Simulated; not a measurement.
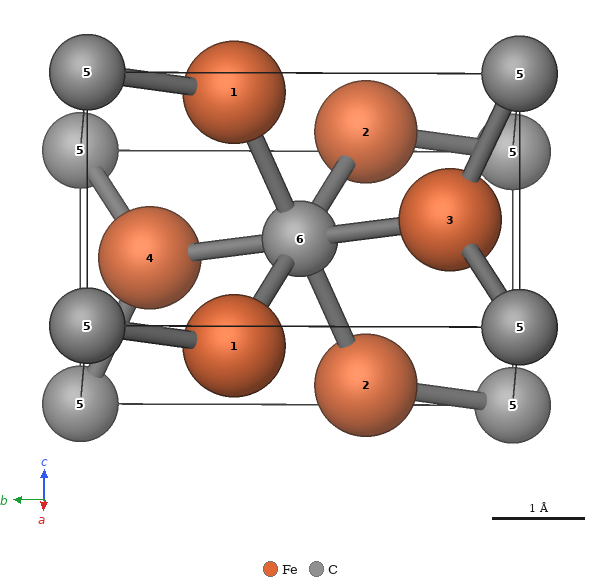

Figure 1. The starting structure (ball-and-stick view of the cell of the calculation, seen at an oblique angle; atoms are numbered from 1 in the order of the input). An atom can appear more than once, as a periodic image. Near neighbours in the periodic cell (some may lie outside the picture): Fe has 3 C at 1.91 to 1.94 Å; C has 6 Fe at 1.91 to 1.94 Å.

# Geometry relaxation of Fe₂C (part 1 of 2)

The run: geometry relaxation of Fe₂C (6 atoms in the cell). Method and program: DFT PBE, spin-orbit coupling, plane waves, PAW.

The structure derives from an entry of the Crystallography Open Database. Figures and captions count atoms from 1; the log counts them from 0 in places.

Log:
```
Engine: dft, aarch64-unknown-linux-gnu
Pseudopotentials: kind: paw_fr
Pseudopotential: Fe, paw_fr, valence charge 16, recommended cutoff 420 eV (normal), Fe.paw#standard-fr
Pseudopotential: C, paw_fr, valence charge 4, recommended cutoff 420 eV (normal), C.paw#standard-fr
Functional definition: PBE
  parameter kappa = 0.804
  parameter beta = 0.06672455060314922
  exchange = pbe_x(kappa = kappa, mu = beta*pi^2/3)
  correlation = pbe_c(beta = beta)
Crystal: 6 atoms, lattice volume = 56.466 Å³
Basis set: ecut = 420 eV, 1105 PW (Γ), exchange–correlation on 60×64×40 points (8 copies of the dense FFT grid, shifted against one another)
Bands: 88, of which v1, the nominal top of the filled ones, is band 72 counted from 1 (71 counted from 0)
Symmetry: 4 space group operations + 4 with time reversal
Magnetic group: BNS 58.397 (UNI 495), of the structure as read, at distance tolerance 3.8e-5 Å
k-points: 120 of 480 (time reversal used)
Projection manifold: j_resolved (fully-relativistic pseudo-atomic orbitals)
Non-local potential: Fe, projectors of the file, l = 0: 3, l = 1: 4, l = 2: 6, l = 3: 2
Non-local potential: C, projectors of the file, l = 0: 2, l = 1: 4, l = 2: 2
PAW form: soft (Blöchl's): semilocal exchange-correlation on the pseudo side does not see the compensation charge
PAW one-centre angular grid: Fe, 590 points (default); XC on 64 Gauss nodes
PAW one-centre angular grid: C, 110 points (default); XC on 64 Gauss nodes
Initial density: superposition of atomic densities (chi_scale 0.1, normalization cell, long waves kept (reshape's long-wave potential 0.00 eV rms))
Starting moments: Σ|m| = 10 μB on 4 of 6 sites
Initial wavefunctions: pseudopotential atomic-orbital guess
Functional: x = pbe(κ = 0.804, μ = 0.2195149727645171), c = pbe(β = 0.06672455060314922)
SCF iter   1: F=—  HF=-18424.525648 eV  |F-HF|=—  |Δ(HF+E_count)|=         —  Δρ=8.70e-2  dr2=3.78e0  dr2_m=9.80e-1  ethr=3.10e-3  |M|=7.35e0 ∫|m|=7.89e0 μB  |m|>n=0.0e0 m-floor=0.0e0 τ_xc=0.0e0 mc-row=0.0e0  β_m=0.30  ⟨swp⟩=6.4  Hψ=47551  notcnv=0  defer=11
preconditioner: auto → Kerker (q_TF=auto, 2.841 Å⁻¹)  [metal: Δε(μ)=0.003 eV  Ē_g=6.049 eV  σ=0.050 eV  W_gap=0.03  n_scr=20 (ndim 8)  ℏωp=31.3 eV  f_vac=0.000  D(μ)=3.93/eV (n_scr^D=42)]
spin=Noncollinear: Kerker preconditioning applied to the charge; magnetization (m_x, m_y, m_z) channels mix plain (no charge-response kernel on spin).
SCF iter   2: F=—  HF=-18424.323621 eV  |F-HF|=—  |Δ(HF+E_count)|=   2.02e-1  Δρ=6.78e-2  dr2=1.22e0  dr2_m=5.95e-1  ethr=3.10e-3  |M|=7.17e0 ∫|m|=7.79e0 μB  |m|>n=0.0e0 m-floor=0.0e0 τ_xc=7.4e-4 mc-row=0.0e0  β_m=0.30  ⟨swp⟩=2.0  Hψ=13132  notcnv=0  defer=951
SCF iter   3: F=—  HF=-18424.163011 eV  |F-HF|=—  |Δ(HF+E_count)|=   1.61e-1  Δρ=5.71e-2  dr2=1.67e-1  dr2_m=4.22e-1  ethr=1.69e-3  |M|=6.96e0 ∫|m|=7.64e0 μB  |m|>n=0.0e0 m-floor=0.0e0 τ_xc=1.2e-3 mc-row=0.0e0  β_m=0.30  ⟨swp⟩=2.2  Hψ=15403  notcnv=0  defer=951
SCF iter   4: F=—  HF=-18424.220783 eV  |F-HF|=—  |Δ(HF+E_count)|=   5.78e-2  Δρ=4.73e-2  dr2=3.24e-2  dr2_m=2.90e-1  ethr=2.32e-4  |M|=6.80e0 ∫|m|=7.54e0 μB  |m|>n=0.0e0 m-floor=0.0e0 τ_xc=1.4e-3 mc-row=0.0e0  β_m=0.30  ⟨swp⟩=2.5  Hψ=17828  notcnv=0  defer=983
SCF iter   5: F=—  HF=-18424.280498 eV  |F-HF|=—  |Δ(HF+E_count)|=   5.97e-2  Δρ=3.63e-2  dr2=1.30e-3  dr2_m=1.70e-1  ethr=4.50e-5  |M|=6.74e0 ∫|m|=7.49e0 μB  |m|>n=0.0e0 m-floor=0.0e0 τ_xc=1.5e-3 mc-row=0.0e0  β_m=0.30  ⟨swp⟩=2.0  Hψ=15318  notcnv=0  defer=983
SCF iter   6: F=—  HF=-18424.315809 eV  |F-HF|=—  |Δ(HF+E_count)|=   3.53e-2  Δρ=2.85e-2  dr2=6.85e-4  dr2_m=1.05e-1  ethr=1.81e-6  |M|=6.68e0 ∫|m|=7.45e0 μB  |m|>n=0.0e0 m-floor=0.0e0 τ_xc=1.6e-3 mc-row=0.0e0  β_m=0.30  ⟨swp⟩=2.0  Hψ=18468  notcnv=0  defer=983
SCF iter   7: F=—  HF=-18424.335949 eV  |F-HF|=—  |Δ(HF+E_count)|=   2.01e-2  Δρ=2.27e-2  dr2=1.89e-4  dr2_m=6.67e-2  ethr=9.51e-7  |M|=6.63e0 ∫|m|=7.41e0 μB  |m|>n=0.0e0 m-floor=0.0e0 τ_xc=1.6e-3 mc-row=0.0e0  β_m=0.30  ⟨swp⟩=2.0  Hψ=18956  notcnv=0  defer=983
SCF iter   8: F=—  HF=-18424.348156 eV  |F-HF|=—  |Δ(HF+E_count)|=   1.22e-2  Δρ=1.83e-2  dr2=4.34e-5  dr2_m=4.32e-2  ethr=2.62e-7  |M|=6.59e0 ∫|m|=7.38e0 μB  |m|>n=0.0e0 m-floor=0.0e0 τ_xc=1.7e-3 mc-row=0.0e0  β_m=0.30  ⟨swp⟩=2.1  Hψ=18958  notcnv=0  defer=983
Mixer restart at iter 8: flushing history
spin-set hold released at iteration 8 (site moments contracting): the magnetisation degrees of freedom join the quasi-Newton model from the next iteration; the mixer history was flushed
SCF iter   9: F=—  HF=-18424.355271 eV  |F-HF|=—  |Δ(HF+E_count)|=   7.11e-3  Δρ=1.48e-2  dr2=4.79e-5  dr2_m=2.82e-2  ethr=6.03e-8  |M|=6.56e0 ∫|m|=7.34e0 μB  |m|>n=0.0e0 m-floor=0.0e0 τ_xc=1.7e-3 mc-row=0.0e0  β_m=0.53  ⟨swp⟩=2.3  Hψ=18782  notcnv=0  defer=983
SCF iter  10: F=—  HF=-18424.365962 eV  |F-HF|=—  |Δ(HF+E_count)|=   1.07e-2  Δρ=2.56e-3  dr2=9.55e-5  dr2_m=8.48e-4  ethr=6.03e-8  |M|=6.47e0 ∫|m|=7.25e0 μB  |m|>n=0.0e0 m-floor=0.0e0 τ_xc=1.9e-3 mc-row=0.0e0  β_m=0.74  ⟨swp⟩=3.1  Hψ=24409  notcnv=0  defer=977
SCF iter  11: F=—  HF=-18424.366280 eV  |F-HF|=—  |Δ(HF+E_count)|=   3.18e-4  Δρ=8.04e-4  dr2=2.44e-4  dr2_m=4.02e-5  ethr=6.03e-8  |M|=6.45e0 ∫|m|=7.22e0 μB  |m|>n=0.0e0 m-floor=0.0e0 τ_xc=2.0e-3 mc-row=0.0e0  β_m=0.64  ⟨swp⟩=2.4  Hψ=20803  notcnv=0  defer=955
SCF iter  12: F=—  HF=-18424.366245 eV  |F-HF|=—  |Δ(HF+E_count)|=   3.51e-5  Δρ=3.47e-4  dr2=2.39e-5  dr2_m=1.56e-5  ethr=6.03e-8  |M|=6.45e0 ∫|m|=7.22e0 μB  |m|>n=0.0e0 m-floor=0.0e0 τ_xc=2.0e-3 mc-row=0.0e0  β_m=0.71  ⟨swp⟩=2.0  Hψ=18268  notcnv=0  defer=955
SCF iter  13: F=—  HF=-18424.366257 eV  |F-HF|=—  |Δ(HF+E_count)|=   1.20e-5  Δρ=1.05e-4  dr2=2.16e-7  dr2_m=1.42e-6  ethr=3.32e-8  |M|=6.45e0 ∫|m|=7.21e0 μB  |m|>n=0.0e0 m-floor=0.0e0 τ_xc=2.1e-3 mc-row=0.0e0  β_m=0.86  ⟨swp⟩=2.0  Hψ=14126  notcnv=0  defer=955
iter 14 did not close the SCF: its close was put off until two iterations running show no level that it waits for move by more than its bar (scf_convergence_deferred on its scf_iter line)
SCF iter  14: F=-18424.366258 eV  HF=-18424.366258 eV  |F-HF|=2.04e-8  |Δ(HF+E_count)|=   1.21e-6  Δρ=1.19e-5  dr2=1.24e-8  dr2_m=1.86e-8  ethr=1.39e-10  |M|=6.45e0 ∫|m|=7.21e0 μB  |m|>n=0.0e0 m-floor=0.0e0 τ_xc=2.1e-3 mc-row=0.0e0  β_m=0.93  ⟨swp⟩=10.6  Hψ=50124  notcnv=0
iter 15 did not close the SCF: its close was put off until two iterations running show no level that it waits for move by more than its bar (scf_convergence_deferred on its scf_iter line)
SCF iter  15: F=-18424.366258 eV  HF=-18424.366258 eV  |F-HF|=1.06e-8  |Δ(HF+E_count)|=   3.33e-8  Δρ=5.88e-6  dr2=1.31e-8  dr2_m=8.29e-10  ethr=1.72e-11  |M|=6.45e0 ∫|m|=7.21e0 μB  |m|>n=0.0e0 m-floor=0.0e0 τ_xc=2.1e-3 mc-row=0.0e0  β_m=0.96  ⟨swp⟩=1.8  Hψ=29745  notcnv=0
SCF iter  16: F=-18424.366258 eV  HF=-18424.366258 eV  |F-HF|=1.42e-10  |Δ(HF+E_count)|=  9.28e-10  Δρ=8.50e-7  dr2=2.20e-10  dr2_m=3.76e-11  ethr=1.72e-11  |M|=6.45e0 ∫|m|=7.21e0 μB  |m|>n=0.0e0 m-floor=0.0e0 τ_xc=2.1e-3 mc-row=0.0e0  ⟨swp⟩=2.0  Hψ=29264  notcnv=0
SCF 1 converged in 16 iterations: F = -18424.366258 eV  dr2 = 2.20e-10
  greatest PAW one-centre occupation: 1.000 electrons in one spin orbital (limit 2), on the Fe atom at site 3 (counted from 0), in its partial waves of l = 0
relax step   1: F+E_penalty+E_count = -18424.36625828 eV  Δ(F+E_penalty+E_count) = +0.000e0 eV  max|allowed force component| = 3.018e-2 eV/Å  Δτ_max = 0.0000 Å  P = +0.707 GPa  Ω = 56.466 Å³  fix = [volume]  reactions: volume +0.707 GPa  (16 SCF iters, dr2 threshold 1.00e-7 eV, accepted)
Projection manifold: j_resolved (fully-relativistic pseudo-atomic orbitals)
Initial density: handed on by an earlier stage of this run
Starting moments: Σ|m| = 10 μB on 4 of 6 sites; this step starts from the density that it was given
Initial wavefunctions: those handed on with the density
iter 1 solved again at ethr=1.09e-8 eV; its pass at ethr=3.10e-3 eV (dr2=7.87e-6 eV) is discarded
SCF iter   1: F=—  HF=-18424.366414 eV  |F-HF|=—  |Δ(HF+E_count)|=         —  Δρ=2.60e-4  dr2=8.91e-6  dr2_m=8.78e-6  ethr=1.09e-8  |M|=6.45e0 ∫|m|=7.21e0 μB  |m|>n=0.0e0 m-floor=0.0e0 τ_xc=2.1e-3 mc-row=0.0e0  β_m=0.30  ⟨swp⟩=3.0  Hψ=44022  notcnv=0
preconditioner: auto → Kerker (q_TF=auto, 2.841 Å⁻¹)  [metal: Δε(μ)=0.006 eV  Ē_g=5.858 eV  σ=0.050 eV  W_gap=0.07  n_scr=20 (ndim 8)  ℏωp=31.3 eV  f_vac=0.000  D(μ)=4.02/eV (n_scr^D=42)]
spin=Noncollinear: Kerker preconditioning applied to the charge; magnetization (m_x, m_y, m_z) channels mix plain (no charge-response kernel on spin).
SCF iter   2: F=—  HF=-18424.366416 eV  |F-HF|=—  |Δ(HF+E_count)|=   2.12e-6  Δρ=1.87e-4  dr2=4.94e-6  dr2_m=4.55e-6  ethr=1.09e-8  |M|=6.45e0 ∫|m|=7.21e0 μB  |m|>n=0.0e0 m-floor=0.0e0 τ_xc=2.1e-3 mc-row=0.0e0  β_m=0.65  ⟨swp⟩=1.0  Hψ=10560  notcnv=0
SCF iter   3: F=—  HF=-18424.366419 eV  |F-HF|=—  |Δ(HF+E_count)|=   2.56e-6  Δρ=6.24e-5  dr2=1.60e-6  dr2_m=2.82e-8  ethr=6.87e-9  |M|=6.45e0 ∫|m|=7.21e0 μB  |m|>n=0.0e0 m-floor=0.0e0 τ_xc=2.1e-3 mc-row=0.0e0  β_m=0.55  ⟨swp⟩=2.0  Hψ=19200  notcnv=0
SCF iter   4: F=-18424.366418 eV  HF=-18424.366418 eV  |F-HF|=3.45e-8  |Δ(HF+E_count)|=   3.19e-7  Δρ=1.68e-5  dr2=1.11e-7  dr2_m=2.03e-8  ethr=3.11e-10  |M|=6.45e0 ∫|m|=7.21e0 μB  |m|>n=0.0e0 m-floor=0.0e0 τ_xc=2.1e-3 mc-row=0.0e0  ⟨swp⟩=3.2  Hψ=41872  notcnv=0
SCF 2 converged in 4 iterations: F = -18424.366418 eV  dr2 = 1.11e-7
relax step   2: F+E_penalty+E_count = -18424.36641815 eV  Δ(F+E_penalty+E_count) = -1.599e-4 eV  max|allowed force component| = 2.205e-2 eV/Å  Δτ_max = 0.0007 Å  P = +0.707 GPa  Ω = 56.466 Å³  energy of the carried Pulay correction = +3.149e-15 eV  fix = [volume]  reactions: volume +0.707 GPa  (4 SCF iters, dr2 threshold 2.24e-7 eV, accepted)
Projection manifold: j_resolved (fully-relativistic pseudo-atomic orbitals)
iter 1 solved again at ethr=5.83e-8 eV; its pass at ethr=3.10e-3 eV (dr2=4.19e-5 eV) is discarded
SCF iter   1: F=—  HF=-18424.366524 eV  |F-HF|=—  |Δ(HF+E_count)|=         —  Δρ=6.21e-4  dr2=4.58e-5  dr2_m=4.99e-5  ethr=5.83e-8  |M|=6.45e0 ∫|m|=7.21e0 μB  |m|>n=0.0e0 m-floor=0.0e0 τ_xc=2.1e-3 mc-row=0.0e0  β_m=0.30  ⟨swp⟩=2.2  Hψ=40729  notcnv=0
preconditioner: auto → Kerker (q_TF=auto, 2.841 Å⁻¹)  [metal: Δε(μ)=0.005 eV  Ē_g=5.859 eV  σ=0.050 eV  W_gap=0.05  n_scr=20 (ndim 8)  ℏωp=31.3 eV  f_vac=0.000  D(μ)=3.99/eV (n_scr^D=42)]
spin=Noncollinear: Kerker preconditioning applied to the charge; magnetization (m_x, m_y, m_z) channels mix plain (no charge-response kernel on spin).
SCF iter   2: F=—  HF=-18424.366538 eV  |F-HF|=—  |Δ(HF+E_count)|=   1.36e-5  Δρ=4.49e-4  dr2=2.53e-5  dr2_m=2.61e-5  ethr=5.83e-8  |M|=6.45e0 ∫|m|=7.21e0 μB  |m|>n=0.0e0 m-floor=0.0e0 τ_xc=2.1e-3 mc-row=0.0e0  β_m=0.65  ⟨swp⟩=1.0  Hψ=10561  notcnv=0
SCF iter   3: F=—  HF=-18424.366545 eV  |F-HF|=—  |Δ(HF+E_count)|=   6.98e-6  Δρ=1.49e-4  dr2=9.04e-6  dr2_m=1.56e-7  ethr=3.51e-8  |M|=6.45e0 ∫|m|=7.21e0 μB  |m|>n=0.0e0 m-floor=0.0e0 τ_xc=2.1e-3 mc-row=0.0e0  β_m=0.54  ⟨swp⟩=2.0  Hψ=19202  notcnv=0
SCF iter   4: F=—  HF=-18424.366543 eV  |F-HF|=—  |Δ(HF+E_count)|=   1.83e-6  Δρ=3.58e-5  dr2=5.20e-7  dr2_m=1.01e-7  ethr=1.26e-8  |M|=6.45e0 ∫|m|=7.21e0 μB  |m|>n=0.0e0 m-floor=0.0e0 τ_xc=2.1e-3 mc-row=0.0e0  β_m=0.73  ⟨swp⟩=2.1  Hψ=14744  notcnv=0
SCF iter   5: F=—  HF=-18424.366543 eV  |F-HF|=—  |Δ(HF+E_count)|=   8.29e-9  Δρ=1.07e-5  dr2=3.80e-8  dr2_m=9.86e-9  ethr=7.23e-10  |M|=6.45e0 ∫|m|=7.21e0 μB  |m|>n=0.0e0 m-floor=0.0e0 τ_xc=2.1e-3 mc-row=0.0e0  β_m=0.87  ⟨swp⟩=2.2  Hψ=15581  notcnv=0
SCF iter   6: F=-18424.366543 eV  HF=-18424.366543 eV  |F-HF|=1.24e-10  |Δ(HF+E_count)|=   8.99e-9  Δρ=2.41e-6  dr2=1.46e-9  dr2_m=7.64e-10  ethr=4.22e-11  |M|=6.45e0 ∫|m|=7.21e0 μB  |m|>n=0.0e0 m-floor=0.0e0 τ_xc=2.1e-3 mc-row=0.0e0  ⟨swp⟩=4.2  Hψ=35470  notcnv=0
SCF 3 converged in 6 iterations: F = -18424.366543 eV  dr2 = 1.46e-9
relax step   3: F+E_penalty+E_count = -18424.36654276 eV  Δ(F+E_penalty+E_count) = -1.246e-4 eV  max|allowed force component| = 1.120e-3 eV/Å  Δτ_max = 0.0017 Å  P = +0.718 GPa  Ω = 56.466 Å³  energy of the carried Pulay correction = -1.749e-17 eV  fix = [volume]  reactions: volume +0.718 GPa  (6 SCF iters, dr2 threshold 3.04e-8 eV, accepted)
Projection manifold: j_resolved (fully-relativistic pseudo-atomic orbitals)
Initial wavefunctions: pseudopotential atomic-orbital guess (no wavefunctions were taken with the density)
iter 1 solved again at ethr=9.63e-8 eV; its pass at ethr=3.10e-3 eV (dr2=6.93e-5 eV) is discarded
SCF iter   1: F=—  HF=-18424.366475 eV  |F-HF|=—  |Δ(HF+E_count)|=         —  Δρ=2.11e-4  dr2=5.19e-7  dr2_m=1.61e-7  ethr=9.63e-8  |M|=6.45e0 ∫|m|=7.21e0 μB  |m|>n=0.0e0 m-floor=0.0e0 τ_xc=2.1e-3 mc-row=0.0e0  β_m=0.30  ⟨swp⟩=3.1  Hψ=77063  notcnv=0
preconditioner: auto → Kerker (q_TF=auto, 2.841 Å⁻¹)  [metal: Δε(μ)=0.006 eV  Ē_g=5.859 eV  σ=0.050 eV  W_gap=0.07  n_scr=20 (ndim 8)  ℏωp=31.3 eV  f_vac=0.000  D(μ)=3.98/eV (n_scr^D=42)]
spin=Noncollinear: Kerker preconditioning applied to the charge; magnetization (m_x, m_y, m_z) channels mix plain (no charge-response kernel on spin).
SCF iter   2: F=—  HF=-18424.366507 eV  |F-HF|=—  |Δ(HF+E_count)|=   3.25e-5  Δρ=1.49e-4  dr2=2.59e-7  dr2_m=7.88e-8  ethr=7.21e-10  |M|=6.45e0 ∫|m|=7.21e0 μB  |m|>n=0.0e0 m-floor=0.0e0 τ_xc=2.1e-3 mc-row=0.0e0  β_m=0.65  ⟨swp⟩=2.0  Hψ=13679  notcnv=0
SCF iter   3: F=—  HF=-18424.366542 eV  |F-HF|=—  |Δ(HF+E_count)|=   3.46e-5  Δρ=3.94e-6  dr2=5.50e-9  dr2_m=9.75e-11  ethr=3.59e-10  |M|=6.45e0 ∫|m|=7.21e0 μB  |m|>n=0.0e0 m-floor=0.0e0 τ_xc=2.1e-3 mc-row=0.0e0  β_m=0.49  ⟨swp⟩=1.1  Hψ=10567  notcnv=0
SCF iter   4: F=-18424.366542 eV  HF=-18424.366542 eV  |F-HF|=3.27e-10  |Δ(HF+E_count)|=  9.46e-10  Δρ=6.94e-7  dr2=9.35e-11  dr2_m=6.31e-11  ethr=6.67e-12  |M|=6.45e0 ∫|m|=7.21e0 μB  |m|>n=0.0e0 m-floor=0.0e0 τ_xc=2.1e-3 mc-row=0.0e0  ⟨swp⟩=4.6  Hψ=36431  notcnv=0
SCF 4 converged in 4 iterations: F = -18424.366542 eV  dr2 = 9.35e-11
  greatest PAW one-centre occupation: 1.000 electrons in one spin orbital (limit 2), on the Fe atom at site 0 (counted from 0), in its partial waves of l = 0
relax step   4: F+E_penalty+E_count = -18424.36654205 eV  Δ(F+E_penalty+E_count) = +7.096e-7 eV  max|allowed force component| = 1.107e-3 eV/Å  Δτ_max = 0.0000 Å  P = +0.718 GPa  Ω = 56.466 Å³  fix = [volume]  reactions: volume +0.718 GPa  stress off target by 1.05e-2 GPa on what of the cell is left free  SCF on the basis re-selected at this cell (its energy is not comparable with the rows above)  (4 SCF iters)
```

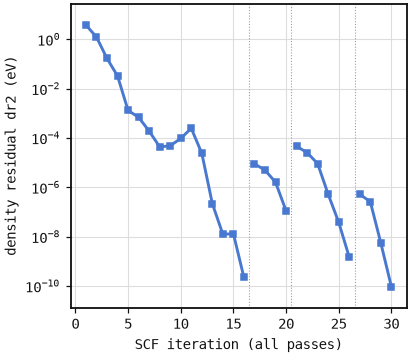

Figure 2. Convergence of the self-consistent field: density residual dr2 against the SCF iteration. The dotted lines part the SCF passes of the relaxation: geometry steps, rejected trials and re-solves on a re-selected basis. The passes take 16, 4, 6 and 4 iterations.

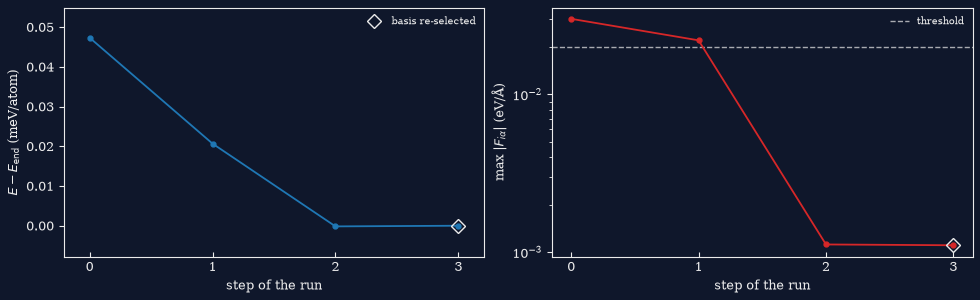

Figure 3. Progress of the relaxation, step by step (the first geometry is step 0 here and step 1 in the log). The atoms keep their places relative to the cell (all moves are under 0.005 Å). The space group stays Pnnm (No. 58). Over 2 geometry steps the energy falls by next to nothing (0.0 meV per atom). Largest force component: 0.03 eV/Å at the start, 0.0011 eV/Å at the end. Pressure: 0.71 GPa at the start and 0.72 GPa at the end. A last SCF at the same geometry on a re-selected plane-wave basis shifts the energy by +0.0 meV per atom.

Cost: the PBE fixed-volume relaxation with spin-orbit coupling behind this (6 atoms in its input) needed 3.6 min of wall time on 4 threads of Arm Neoverse V2, with a peak memory of 1.5 GiB. Command: `dft run input.yaml --threads 4 --pin off --max-ram 7168MiB --backend cpu --events-out ev --progress --plain --runs-dir out`. The host was shared with other jobs. The program was a development build.
